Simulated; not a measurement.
# ε₂ of CdF₂: PBE, PBEsol and LDA compared

CdF₂ (space group Fm3̄m, No. 225); a = 5.388 Å. The same cell was run with PBE, PBEsol and LDA on 12 × 12 × 12 k-points with the bands interpolated in between, from independent transitions between the bands. The plot shows ε₂.

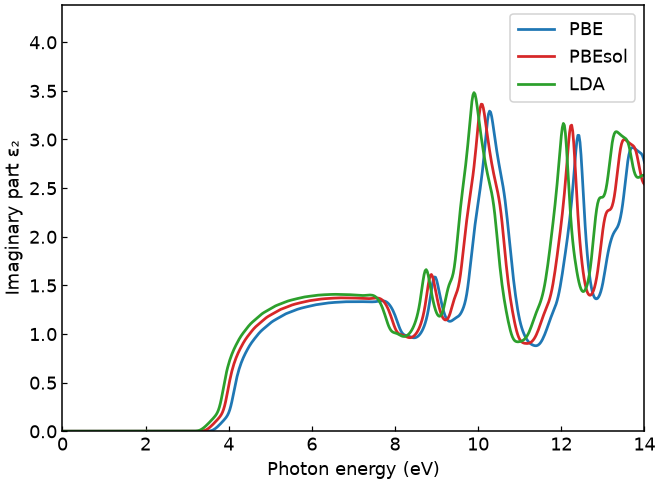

| functional | smallest vertical gap (eV) | ε∞ | one peak of ε₂ (eV) |
| --- | --- | --- | --- |
| PBE | 3.60 | 2.95 | 10.3 |
| PBEsol | 3.42 | 3.02 | 10.1 |
| LDA | 3.29 | 3.08 | 9.9 |

PBE opens the widest vertical gap, 3.60 eV, 0.31 eV more than LDA, and has the lowest ε∞. Moved up by 0.35 eV, the curve of LDA stays within 10 % of the tallest peak from that of PBE. The attraction between electron and hole is left out; it would move strength to lower energies. Local fields are left out. With PBE the smallest gap of all, 3.10 eV, is indirect; the weak absorption that sets in there needs phonons and is missing here. All of these functionals as a rule give too small a gap.

Unless a measurement is named, the values are calculated.

Run times and hardware (SCF, optical response and bands, CdF2, 3 atoms, k-mesh 7×7×7, cutoff 420 eV, dense mesh 12×12×12), all on 4 threads of Intel Xeon Platinum 8488C (Sapphire Rapids), shared host:

| level | wall time |
| --- | --- |
| PBEsol | 6 s |
| LDA | 6 s |
| PBE | 6 s |
